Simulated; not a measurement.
# O_i (8-fold void) in CaO (Fm-3m), charge −1, part 2 of 2

One charge state (−1) of a self-interstitial in CaO (Fm-3m), run in a cell of 54 host atoms with 1 O put in.

Plane-wave PAW DFT, r2SCAN and PBEsol; relaxation and single points of a defect supercell at fixed charge in a uniform background.

So far: The structure; Relaxation, r2SCAN.

## Step 2: Relaxation, r2SCAN (continued)

Level of this step: plane-wave PAW DFT, r2SCAN; relaxation of all atoms of a defect supercell at fixed charge in a uniform background; PAW set soft_1.

The steps of the relaxation:

```csv
step,energy less that of the first step (eV),largest force component (eV/Å)
1,0.0000,3.4686
2,-2.6339,1.5633
3,-3.3938,0.5583
4,-3.4570,0.5552
5,-3.5230,0.2540
6,-3.5373,0.0931
7,-3.5405,0.0762
8,-3.5423,0.0222
9,-3.5422,0.0234
10,-3.5423,0.0223
11,-3.5422,0.0232
12,-3.5423,0.0150
```

Relaxation steps 9, 11 were tried and not accepted.

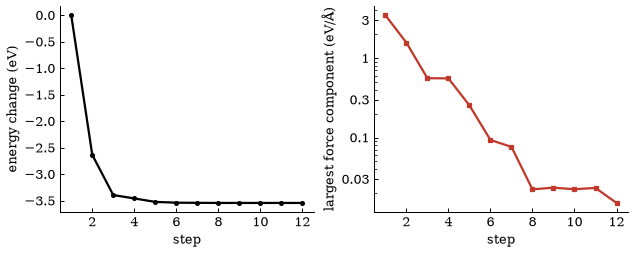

Energy and largest force along the relaxation.

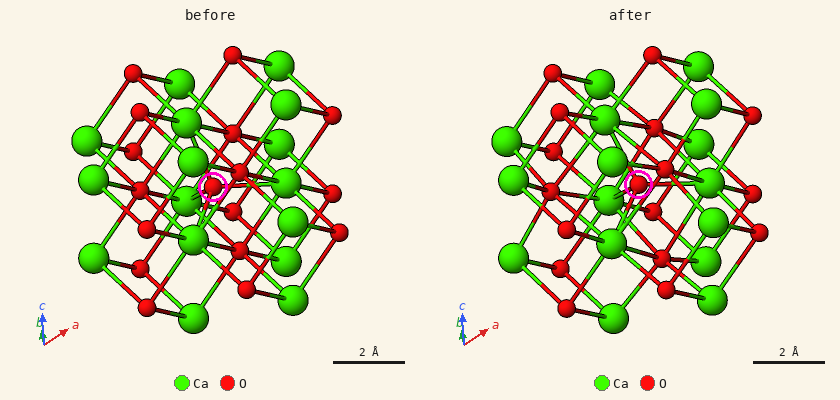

Before and after: the atoms that start within 5 Å of the centre. O55, which moves most, is ringed if it is among them.

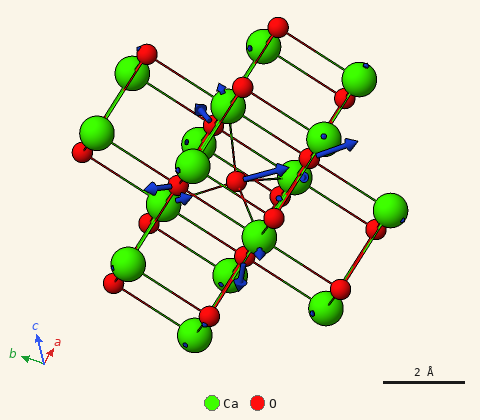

Displacements in the relaxation from the typed sites near the centre, exaggerated, the mean shift taken out; the longest in the cell stands for 0.45 Å.

The atoms that moved most (Å, from the sites as typed, ahead of the random displacement, the mean shift of all atoms taken out):

```csv
atom,dx,dy,dz,length
O55,-0.270,0.242,-0.266,0.450
O12,-0.230,0.251,-0.233,0.413
O16,-0.099,-0.188,0.188,0.284
O54,0.187,-0.187,-0.099,0.282
O18,0.180,0.105,0.180,0.275
Ca5,-0.099,0.093,-0.099,0.168
Ca17,-0.056,-0.102,-0.056,0.129
Ca35,-0.045,0.051,0.084,0.108
```

The largest force component ends at 0.0150 eV/Å, within the tolerance of 0.02 eV/Å. The energy fell by 3.54 eV, counted from the randomly displaced start.

Neighbours of O55 at the end:

```csv
atom,distance (Å)
O12,2.040
Ca17,2.081
Ca35,2.089
Ca13,2.090
Ca5,2.357
O16,2.538
O54,2.541
O18,2.559
```

## Step 3: Levels and charges at this geometry

Defect states can disperse in a cell of this size, so the energy is taken again at a 2×2×2 shifted mesh, on the relaxed structure. This run also reports how far each state near the gap is spread, and the spin density at the nuclei.

The sampling is now a 2×2×2 shifted mesh.

qm1_M1.point/input.yaml reads:

```yaml
crystal:
  checkpoint: "../qm1_M1.relax.run"
  host: checkpoint
total_charge: -1
basis:
  ecutwfc: 500
  xc_grid: 2
hamiltonian:
  xc: r2scan
  pseudopotentials: { kind: paw, paw: { folder: soft_1 } }
kpoints:
  mp_grid: { grid: [2, 2, 2], shift: [0.5, 0.5, 0.5] }
magnetization:
  spin_polarized: true
  initial_magnetization: 1
  spin_locking: { lock_magnetization: hard }
scf:
  occupations: { method: fermi_dirac, width: 0.01 }
  max_iter: 60
output:
  forces: true
  eigenvalues: true
  charged_corrections:
    epsilon: 3.85
    static_epsilon: 16.67
    defect_position: [0.083333, 0.75, 0.75]
  eigenstates: { localisation: true }
  populations: true
  efg: {}
  band_densities: [{ bands: [v1, v1] }, { bands: [c1, c1] }]
  write_density: true
  write_potential: true
  volumetric_format: npy
  elf: true
checkpoint:
  read: "../qm1_M1.relax.run"
  write: "../qm1_M1.point.run"
  compress: false
  write_wavefunctions: false
  write_every: 100000
```

On the command line:

```
dft run input.yaml --threads 4 --pin off --max-ram 15073MiB --backend cpu --events-out ev --progress --plain --runs-dir out
```

Numbers of over 12 decimals in the logs are rounded to 6 here.

Output:

```text
[...]
crystal.checkpoint: the structure is that of <dir>, a `relax` run, at its step 12: its result, under r2scan at a charge of -1 e; 55 atoms read, 0 with a starting moment; crystal.structure_sha256 for this input is
[...]
Crystal: 55 atoms, lattice volume = 744.345 Å³
Basis set: ecut = 500 eV, 18883 PW (Γ), exchange–correlation on 150×150×150 points (8 copies of the dense FFT grid, shifted against one another)
Bands: 275, of which v1, the nominal top of the filled ones, is band 220 counted from 1 (219 counted from 0)
Symmetry: 1 space group operations
[...]
k-points: 4 of 8 (time reversal used)
[...]
Stability of the state it starts from, as read at its close in the collinear treatment: not read, because the mixer in use, unlike msr1, does not test its closes by its own steps (another_mixer); its run was given moments
Starting moments: Σ|m| = 1 μB on 55 of 55 sites; this step starts from the density that it was given
[...]
SCF iter   9: F=-65194.880350 eV  HF=-65194.880350 eV  |F-HF|=1.38e-10  |Δ(HF+E_count)|=   2.93e-9  Δρ=7.16e-7 (↑6.26e-7 ↓7.16e-7)  dr2=8.68e-9  dr2_τ=1.39e-10  dr2_m=1.56e-10  M=1.000 μB ∫|m|=1.169 μB  ethr=9.98e-12  ⟨swp⟩=7.0  Hψ=10521  notcnv=0
SCF 1 converged in 9 iterations: F = -65194.880350 eV  dr2 = 8.68e-9
[...]
this state was not tested for a lower state beside it, because the mixer in use, unlike msr1, does not test its closes by its own steps (another_mixer; see scf.mixing.algorithm and scf.lower_state_search)
SCF converged after 9 iterations
Magnetization: 1.0000 μB (220.0000 up, 219.0000 down)
Absolute magnetization: 1.1719 μB (∫|ρ↑−ρ↓|, with the PAW one-centre terms)
[...]
Per-site moments (μB) at R_I (Å): [(8.566164859250096e-5, 0.925523), (0.00590386, 0.981523), (0.000107351, 0.923819), [... 52 left out ...]
Free energy (F): -65194.880350 eV
[...]
Internal energy: -65194.880350 eV  (E = F + TS)
E sigma→0 (E₀):  -65194.880350 eV
Fermi energy:    9.312238 (↑ 10.166917, ↓ 9.252417) eV
[...]
--- Forces (eV/Å), atoms counted from 1 ---
  atom   1  Ca     0.00944357     0.00737998     0.01355704
  atom   2  O      0.00305475    -0.00069350     0.00224543
  [... 2 atoms left out ...]
  atom   5  Ca     0.00006346     0.00656749     0.00686500
  [... 6 atoms left out ...]
  atom  12  O      0.00953296    -0.02699465     0.01365701
  atom  13  Ca    -0.00181488    -0.00208832    -0.01059339
  [... 2 atoms left out ...]
  atom  16  O     -0.01072965     0.01116998    -0.01480344
  atom  17  Ca     0.00043947     0.00071025     0.00055388
  atom  18  O     -0.02361595    -0.02198559    -0.02533784
  [... 16 atoms left out ...]
  atom  35  Ca    -0.00098777    -0.01039724    -0.00402568
  [... 13 atoms left out ...]
  atom  49  Ca     0.00766232    -0.00902307     0.00255320
  [... 4 atoms left out ...]
  atom  54  O     -0.01335818     0.01073067    -0.00698872
  atom  55  O      0.03259750     0.02057365     0.03624637
  max |Σ_I F_I| component: 6.02e-2 eV/Å
--- PAW observables at the nuclei: V_zz in 10²¹ V/m², potentials from the cell's mean, atoms counted from 1 ---
  [... 8 lines on atoms farther from the defect left out ...]
  atom   5  Ca V_zz =    -1.071126   η = 0.1203   by run symmetry: allowed
            electrostatic potential = -2216.603423 V   contact ρ = 41613.729674 e/Å³   contact ρ_s (e/Å³): all electrons +0.127336, valence +0.138982
  [... 12 lines on atoms farther from the defect left out ...]
  atom  12  O  V_zz =    +8.966970   η = 0.0043   by run symmetry: allowed
[...]
atom  13  Ca V_zz =    -5.821957   η = 0.0989   by run symmetry: allowed
[...]
atom  16  O  V_zz =    -1.897785   η = 0.2578   by run symmetry: allowed
[...]
atom  17  Ca V_zz =    -5.930396   η = 0.0994   by run symmetry: allowed
[...]
atom  18  O  V_zz =    -1.892812   η = 0.2380   by run symmetry: allowed
[...]
atom  35  Ca V_zz =    -5.821444   η = 0.1000   by run symmetry: allowed
[...]
atom  49  Ca V_zz =    -1.665173   η = 0.2542   by run symmetry: allowed
[...]
atom  54  O  V_zz =    -1.899949   η = 0.2565   by run symmetry: allowed
[...]
atom  55  O  V_zz =   +15.804058   η = 0.0014   by run symmetry: allowed
[...]
--- Charged-cell corrections in eV (Makov–Payne, q = -1.000 e, ε = 3.850 of the electrons, 16.670 with the ions) ---
[...]
E_corr1          = +0.595995  (monopole, q²α_M/2εL)
  F Makov-Payne    = n/a  (the rows are of the electrons' constant alone; dft place-levels tells what screens the charge)
[...]
--- Band table (eV; the first three rows and the last of 8) ---
[...]
[... further k-points left out ...]
--- Löwdin populations: 55 sites ---
  site symbol       q [e]    m [muB]
     0     Ca      8.3343    -0.0000
     1      O      7.3686     0.0053
  [... 2 atoms left out ...]
     4     Ca      8.3353     0.0006
  [... 6 atoms left out ...]
    11      O      7.1194     0.4189
    12     Ca      8.3227    -0.0033
  [... 2 atoms left out ...]
    15      O      7.3542     0.0164
    16     Ca      8.3218    -0.0033
    17      O      7.3564     0.0131
  [... 16 atoms left out ...]
    34     Ca      8.3227    -0.0034
  [... 13 atoms left out ...]
    48     Ca      8.3359    -0.0000
  [... 4 atoms left out ...]
    53      O      7.3545     0.0160
    54      O      7.0433     0.5438
  spilling = 0.018688 (of n_electrons = 439.000000)
--- Band densities, each state counted as filled ---
  window                                       electrons  max residual (eV)  cut levels
  bands: [v1, v1]                    1.000000 + 1.000000             1.6e-4           0
  bands: [c1, c1]                    1.000000 + 1.000000             3.6e-5           0
```

The job ended after 4.5 min (4 threads of Arm Neoverse V1, shared host; peak memory 5.4 GiB).

The column dr2 measures how far the density is from self-consistency, as an energy; F and HF (Harris–Foulkes) agree once it is small.

Under r2SCAN at a 2×2×2 shifted mesh the largest force component on this structure is 0.04 eV/Å.

States next to the filling edge at the first k-point, on the run's own zero (eigenstates.tsv). The participation number counts the atoms that a state is spread over, of 55; bands count from 0.

```csv
spin,band,energy (eV),occupation,participation,largest share on,share
down,213,7.226,1.00,19.4,O16,0.12
down,214,7.333,1.00,17.5,O16,0.11
down,215,7.417,1.00,28.1,O12,0.07
down,216,7.420,1.00,20.6,O16,0.11
down,217,8.077,1.00,4.3,O55,0.39
down,218,8.105,1.00,4.3,O55,0.38
down,219,10.336,0.00,3.2,O55,0.44
down,220,12.238,0.00,45.4,Ca51,0.03
down,221,12.271,0.00,44.3,Ca5,0.04
down,222,12.339,0.00,44.3,Ca51,0.04
down,223,12.710,0.00,43.6,Ca39,0.04
up,214,7.247,1.00,24.4,O16,0.09
up,215,7.381,1.00,24.1,O18,0.09
up,216,7.389,1.00,28.6,O18,0.07
up,217,7.864,1.00,4.5,O18,0.34
up,218,7.898,1.00,4.7,O55,0.31
up,219,8.310,1.00,4.2,O55,0.35
up,220,12.236,0.00,45.5,Ca51,0.03
up,221,12.256,0.00,44.6,Ca5,0.04
up,222,12.324,0.00,43.6,Ca51,0.04
up,223,12.707,0.00,43.6,Ca39,0.04
up,224,12.709,0.00,44.7,Ca53,0.04
```

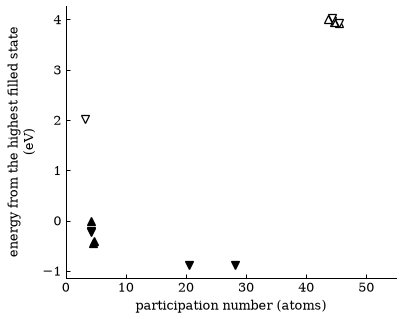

States next to the filling edge at the first k-point: energy against spread. Filled marks are occupied, open marks empty; triangles up and down are the spins.

Under r2SCAN at the first k-point of a 2×2×2 shifted mesh, the highest filled state is spin up, spread over 4 of 55 atoms, and the lowest empty one, 2.03 eV above it, is spin down, spread over 3 of 55 atoms.

Löwdin populations of the atoms near the centre, and their excess over far atoms of the same element, which can also hold differences between inequivalent host sites (the log counts sites from 0):

```csv
atom,distance from the centre (Å),electrons,excess
O55,0.45,7.043,-0.329
Ca5,1.91,8.335,-0.001
Ca13,2.18,8.323,-0.013
Ca35,2.18,8.323,-0.013
Ca17,2.20,8.322,-0.014
O18,2.34,7.356,-0.016
O54,2.35,7.355,-0.018
O16,2.35,7.354,-0.018
```

The largest moments in the atoms' spheres: O55 0.49, O12 0.38, O16 0.02, O54 0.02, O18 0.01, Ca5 0.01 μB.

Isotropic hyperfine couplings from the contact spin densities (Fermi contact term with core polarisation, no dipolar part), the largest:

```csv
atom,isotope,distance from the centre (Å),contact spin density (e/Å³),A (MHz)
O12,17O,2.49,1.42,-127.5
O55,17O,0.45,0.994,-89.3
Ca5,43Ca,1.91,0.127,-5.7
O16,17O,2.35,0.0463,-4.2
Ca35,43Ca,2.18,-0.0909,4.1
Ca13,43Ca,2.18,-0.0909,4.1
Ca17,43Ca,2.20,-0.0907,4.0
O54,17O,2.35,0.0448,-4.0
O18,17O,2.34,0.0349,-3.1
O2,17O,5.21,0.0179,-1.6
```

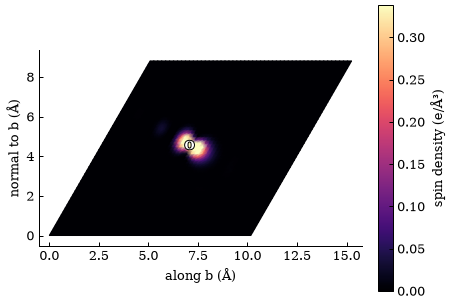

Spin density in the bc plane at fractional x = 0.083, through the centre, with atoms of O within 0.45 Å of it.

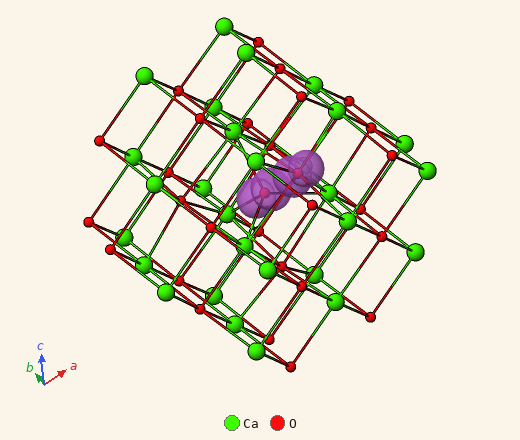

Surface of spin density = 0.061 e/Å³, which holds about 70 % of the integral of its size. Atoms within 5.5 Å of the centre are drawn.

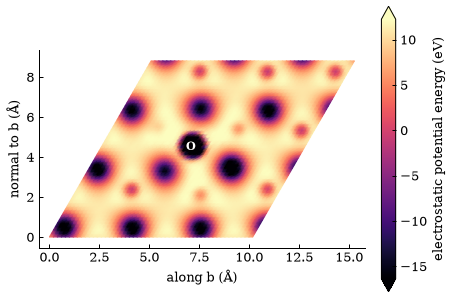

Electrostatic potential energy in the bc plane at fractional x = 0.083, through the centre, with atoms of O within 0.45 Å of it. With pseudopotentials it is smooth inside the atoms' cores, unlike the true potential.

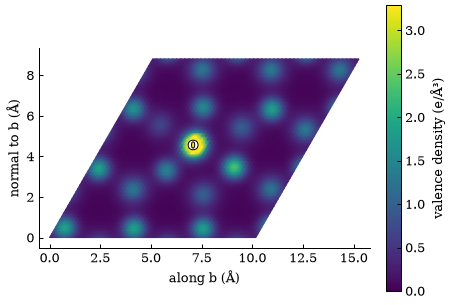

Valence density in the bc plane at fractional x = 0.083, through the centre, with atoms of O within 0.45 Å of it. It is the smooth field of the valence electrons, not physical close to the nuclei.

## Step 4: Single point on the relaxed structure, PBEsol

PBEsol on the same structure is run to see how far the result rests on the functional, though not on the errors that semilocal functionals share; the sampling changes too, to one point at (¼, ¼, ¼), so differences hold both changes. This run also reports how far each state near the gap is spread, and the spin density at the nuclei.

The sampling is now one point at (¼, ¼, ¼).

qm1_M1.pbesol/input.yaml reads:

```yaml
crystal:
  checkpoint: "../qm1_M1.relax.run"
  host: checkpoint
total_charge: -1
basis:
  ecutwfc: 420
  xc_grid: 2
hamiltonian:
  xc: pbesol
  pseudopotentials: { kind: paw, paw: { folder: soft_1 }, xc_functional: pbe }
kpoints:
  mp_grid: { grid: [1, 1, 1], shift: [0.25, 0.25, 0.25] }
magnetization:
  spin_polarized: true
  initial_magnetization: 1
  spin_locking: { lock_magnetization: hard }
scf:
  occupations: { method: fermi_dirac, width: 0.01 }
  max_iter: 60
output:
  forces: true
  eigenvalues: true
  charged_corrections:
    epsilon: 3.85
    static_epsilon: 16.67
    defect_position: [0.083333, 0.75, 0.75]
  eigenstates: { localisation: true }
  populations: true
  efg: {}
checkpoint:
  write: "../qm1_M1.pbesol.run"
  compress: false
  write_wavefunctions: false
  write_every: 100000
```

Output:

```text
[...]
Crystal: 55 atoms, lattice volume = 744.345 Å³
Basis set: ecut = 420 eV, 14361 PW (Γ), exchange–correlation on 144×144×144 points (8 copies of the dense FFT grid, shifted against one another)
Bands: 275, of which v1, the nominal top of the filled ones, is band 220 counted from 1 (219 counted from 0)
Symmetry: 1 space group operations
[...]
k-points: 1
[...]
Starting moments: Σ|m| = 1 μB on 2 of 55 sites
[...]
SCF iter   1: F=—  HF=-64236.763237 eV  |F-HF|=—  |Δ(HF+E_count)|=         —  Δρ=6.08e-2 (↑6.08e-2 ↓5.86e-2)  dr2=1.04e2  dr2_m=1.22e-1  M=1.000 μB ∫|m|=1.110 μB  β_m=0.30  ethr=3.10e-3  ⟨swp⟩=10.0  Hψ=2925  notcnv=0  defer=52
[...]
atom  54  O  V_zz =    -1.395541   η = 0.4076   by run symmetry: allowed
[...]
atom  55  O  V_zz =   +14.261764   η = 0.0084   by run symmetry: allowed
[...]
E_corr1          = +0.595995  (monopole, q²α_M/2εL)
[...]
--- Band table (eV) ---
[...]
--- Löwdin populations: 55 sites ---
  site symbol       q [e]    m [muB]
     0     Ca      8.3588    -0.0000
     1      O      7.3165     0.0088
  [... 2 atoms left out ...]
     4     Ca      8.3606     0.0008
  [... 6 atoms left out ...]
    11      O      7.0716     0.4152
    12     Ca      8.3471    -0.0026
  [... 2 atoms left out ...]
    15      O      7.2986     0.0248
    16     Ca      8.3454    -0.0026
    17      O      7.3038     0.0163
  [... 16 atoms left out ...]
    34     Ca      8.3470    -0.0026
  [... 13 atoms left out ...]
    48     Ca      8.3611     0.0000
  [... 4 atoms left out ...]
    53      O      7.2990     0.0241
    54      O      7.0263     0.4984
  spilling = 0.020290 (of n_electrons = 439.000000)
[key lines of the parts left out:]
SCF converged after 13 iterations
Magnetization: 1.0000 μB (220.0000 up, 219.0000 down)
Free energy (F): -64215.612325 eV
Fermi energy:    9.209201 (↑ 10.202314, ↓ 9.019006) eV
```

It took 54 s on 4 threads; peak memory 2.3 GiB.

Under PBEsol at one point at (¼, ¼, ¼) the largest force component on this structure is 0.04 eV/Å.

Under PBEsol at one point at (¼, ¼, ¼), the highest filled state is spin up, spread over 4 of 55 atoms, and the lowest empty one, 1.17 eV above it, is spin down, spread over 3 of 55 atoms.

The largest moments in the atoms' spheres: O55 0.44, O12 0.37, O16 0.02, O54 0.02, O18 0.02, Ca5 0.01 μB.

Isotropic hyperfine couplings from the contact spin densities (Fermi contact term with core polarisation, no dipolar part), the largest:

```csv
atom,isotope,distance from the centre (Å),contact spin density (e/Å³),A (MHz)
O12,17O,2.49,1.05,-94.4
O55,17O,0.45,0.556,-49.9
Ca5,43Ca,1.91,0.0979,-4.4
Ca17,43Ca,2.20,-0.0661,2.9
O16,17O,2.35,0.0322,-2.9
```

From the caveats of place-levels on the r2SCAN run of this state at a 2×2×2 shifted mesh, each cut to its opening words:

- charge −1 (1 μB): it parts from the run at its places by a charge that spreads by about 1.5 Å along one vector (1.4 Å or more is wide), by the spins about the atoms, where the [...]
- charge −1 (1 μB): its displacements don't fall off away from the defect: farther atoms stand 0.018 Å off the host's places
- charge −1 (1 μB): flagged: stability check not made

## Step 5: Outcome

| Property | Result |
| --- | --- |
| charge | −1 |
| total moment | 1.00 μB, locked in the input |
| energy gained in the first finished relaxation of this state as set up | 3.54 eV, from the start as set up |
| largest displacement from the places given at the start (r2SCAN) | 0.45 Å |
| neighbours of O55 (r2SCAN) | O 2.04, Ca 2.08, Ca 2.09, Ca 2.09, Ca 2.36, O 2.54, O 2.54, O 2.56 Å |
| highest filled state at the first k-point (r2SCAN, 2×2×2 shifted mesh) | spin up, spread over 4 of 55 atoms |
| lowest empty state at the first k-point (r2SCAN, 2×2×2 shifted mesh) | 2.03 eV above it, spin down, spread over 3 of 55 atoms |
| largest moment in an atom's sphere (r2SCAN, 2×2×2 shifted mesh) | 0.49 μB on O55 |
| largest contact hyperfine coupling (r2SCAN, 2×2×2 shifted mesh) | -128 MHz (17O, O12) |
| highest filled state at the first k-point (PBEsol, one point at (¼, ¼, ¼)) | spin up, spread over 4 of 55 atoms |
| lowest empty state at the first k-point (PBEsol, one point at (¼, ¼, ¼)) | 1.17 eV above it, spin down, spread over 3 of 55 atoms |
| largest moment in an atom's sphere (PBEsol, one point at (¼, ¼, ¼)) | 0.44 μB on O55 |
| largest contact hyperfine coupling (PBEsol, one point at (¼, ¼, ¼)) | -94 MHz (17O, O12) |

What this shows: At charge −1 the cell relaxes by 3.54 eV from its start (a figure that depends in part on that start) in its first finished relaxation; after the last one (r2SCAN) atoms stand up to 0.45 Å from the places given at the start; at the first k-point (r2SCAN, 2×2×2 shifted mesh) the highest filled state is spread over 4 of 55 atoms and the lowest empty one lies 2.03 eV above it. place-levels (r2SCAN) holds charge −1 at 1 μB, and puts (0/−1) at 2.94 eV (no change of the lowest state) and (−1/−2) at 2.32 eV (no change of the lowest state) above the valence top, with a gap of 4.20 eV. The energy fell by 3.542 eV from the randomly displaced start; against the sites as typed, O55 ends farthest off, by 0.45 Å, once the mean shift is taken out. Against a neutral run at the same places, place-levels reads the difference in charge as wide (1.50 Å where it is widest against the cell, wide from 1.44 Å); the carrier so read can be that of either run. What this leaves open (r2SCAN results): r2SCAN makes the gap too small and tends to spread out bound carriers.

[Logs are printed without paths, hosts, clocks, repeated set-up lines and the standing remarks that a program may print on its own settings, such as how far it seeks lower states.]

[Hosts, paths, dates, database ids (printed as entryN), source tags and the programs' standing remarks are cut or masked in the printed files.]

[A defect's name tells the site on which it was built; relaxed atoms can leave that site.]

[For some hosts the program warned that the k-mesh of the response run may be too coarse for force constants and the static dielectric constant; such warnings are not shown here.]
